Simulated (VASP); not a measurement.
# CdF₂: electron bands, by element

CdF₂, cubic, space group Fm3̄m (No. 225), with a = 5.388 Å. A TPSS calculation by VASP (5 × 5 × 5 k-points). The size of the dots shows how much of each state lies on each element, as shares of the weight projected on atoms.

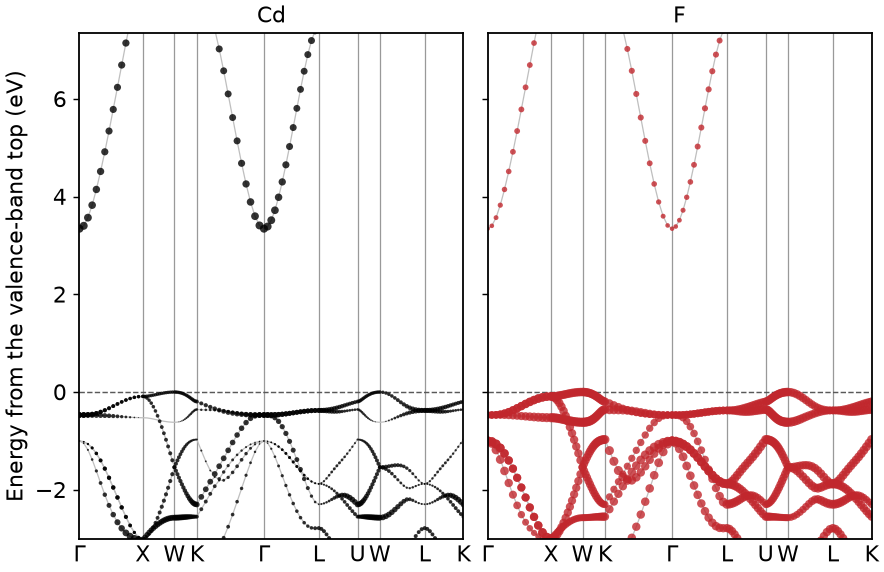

At the valence-band top, at W, 86 % of the weight lies on F and 14 % on Cd. At the conduction-band bottom, at Γ, 76 % of the weight lies on Cd and 24 % on F. Along this path the valence-band top lies at W and the conduction-band bottom at Γ. That makes an indirect gap of 3.34 eV. Vertical transitions start at 3.81 eV, at Γ. The run leaves out spin–orbit coupling, which splits some of these bands by up to a few tenths of an eV.

Measured cost: 2.6 min on 4 MPI ranks of AMD EPYC 7R43 (Zen 3), shared host (VASP, SCF and bands, TPSS, CdF2, 3 atoms, k-mesh 5×5×5, cutoff 520 eV).
